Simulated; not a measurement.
The calculation's input:

```
crystal:
  lattice:
    - [6.655582621, 0.0, 0.0]
    - [0.0, 6.655582621, 0.0]
    - [0.0, 0.0, 6.655582621]
  atoms:
    - { symbol: Fe, position: [0.09529439, 0.7768906346, 0.6517794099], spin: -1.26 }
    - { symbol: Fe, position: [0.3374712696, 0.1577086893, 0.8383124204], spin: 2.2 }
    - { symbol: Fe, position: [0.2090266211, 0.7808530759, 0.3271766752], spin: -2.14 }
    - { symbol: Ge, position: [0.7093528103, 0.6773975036, 0.7383118777] }
    - { symbol: Ge, position: [0.8020773513, 0.9542018994, 0.487385586] }
    - { symbol: Ge, position: [-0.0066162918, 0.4744418217, 0.4353208796] }
    - { symbol: Ge, position: [0.3494884831, 0.1223442525, 0.2116709805] }
    - { symbol: Ge, position: [0.3284212372, 0.79134544, 0.9293500356] }
    - { symbol: Ge, position: [0.3344613267, 0.4407606028, 0.6036288849] }
    - { symbol: La, position: [0.0324674007, 0.4540284156, 0.9710789408] }
    - { symbol: La, position: [-0.0652633569, 1.0110186473, -0.0142713401] }
    - { symbol: La, position: [0.5827302801, 0.6100860224, 0.2400650745] }
    - { symbol: Mn, position: [0.681473078, 0.2919072447, 0.6237956819], spin: 3.78 }
    - { symbol: Mn, position: [0.4500736422, 0.9319827351, 0.5935265113], spin: 2.89 }
    - { symbol: Mn, position: [0.1294116197, 0.1261136062, 0.5142625668], spin: 2.82 }
basis:
  ecutwfc: 420
kpoints:
  mp_grid: { grid: [2, 2, 2] }
hamiltonian:
  xc: pbe
scf:
  occupations: { method: gaussian, width: 0.05 }
  lower_state_search: "off"
  n_extra_bands: 105
output:
  forces: true
  stress: true
  eigenvalues: true
  populations: true
  dos: { projected: true, de: 0.05 }
  bader: true
  write_density: true
  write_potential: true
  elf: true
  volumetric_format: npy
magnetization:
  spin_polarized: true
checkpoint:
  read: start.run
  write: ck
  compress: false
  write_wavefunctions: false
  write_every: 100000
```

Run with:

```sh
dft run input.yaml --threads 8 --pin off --max-ram 14336MiB --backend cpu --events-out ev --progress --plain --runs-dir out
```

Not relaxed (largest force 1.3 eV/Å); spin-polarised.

Computed with DFT PBE, scalar-relativistic, plane waves, PAW.

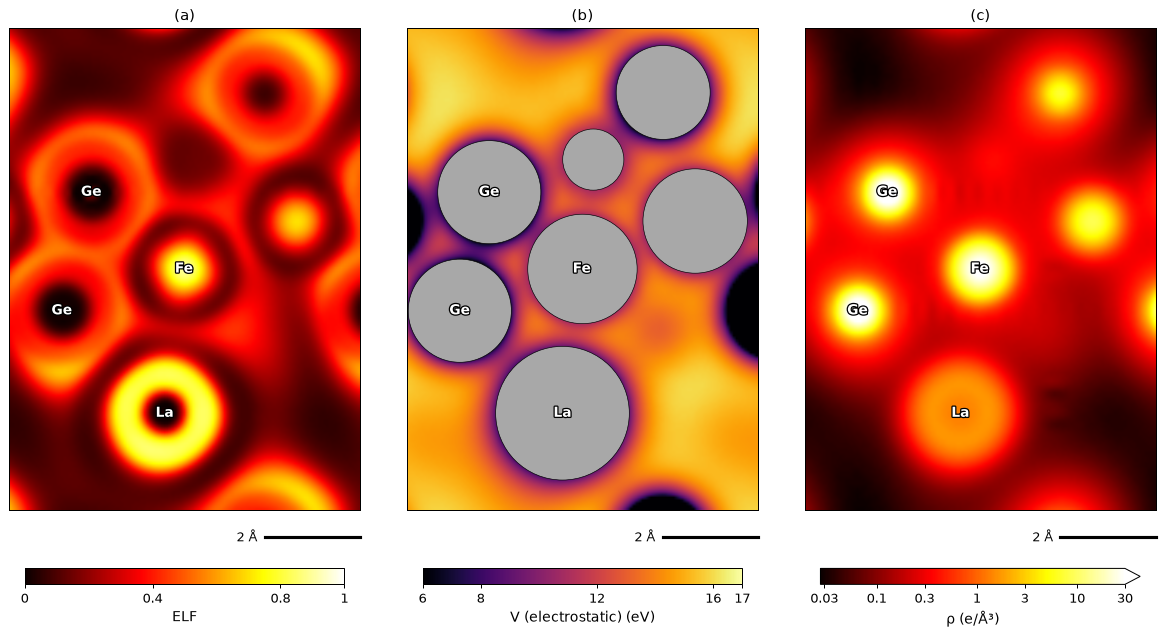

LaMnFeGe₂ (amorphous cell). (a) electron localisation function; (b) electrostatic potential (local pseudopotential plus Hartree) felt by an electron; (c) valence charge density (pseudo) on the (011) plane of the calculation cell. Grey discs cover the atomic cores in the potential map.

The density is the valence pseudo-density of a PAW calculation; it isn't the true density close to the nuclei.

Describe what can be read from this map.

The plane passes through Fe, Ge and La nuclei. Atoms just off the plane (Ge, 0.4 Å away and Mn, 0.5 Å away) can leave unmarked features too. Ge–Ge (2.56 Å): the density is about 0.37 e/Å³ at the midpoint; the ELF reaches about 0.50 near the midpoint. Between the atoms the lowest density in this plane is 0.03 e/Å³. The features right at Fe and La lie inside the PAW spheres, where the map follows smoothed inner orbitals and isn't to be read closely. Outside the cores the potential energy rises away from the atoms and is highest about 2.1 Å from the nearest atoms; its zero is arbitrary.

Which way does charge flow, and how much by Bader's partition?

Electrons move from La towards Fe and Ge. Bader charges: Fe −0.26 to −0.16, Ge −0.65 to −0.38, La +0.98 to +1.20 and Mn +0.26 e.

Does the calculation make it a metal, or give it a gap?

It is gapless in this calculation (a metal or semimetal).

The PBE single point behind this (15 atoms in its input) took 20 s (wall time) on 8 threads of AMD EPYC 9R45 (Zen 5), with a peak memory of 2.5 GiB. The host was shared with other jobs. The program was a development build.
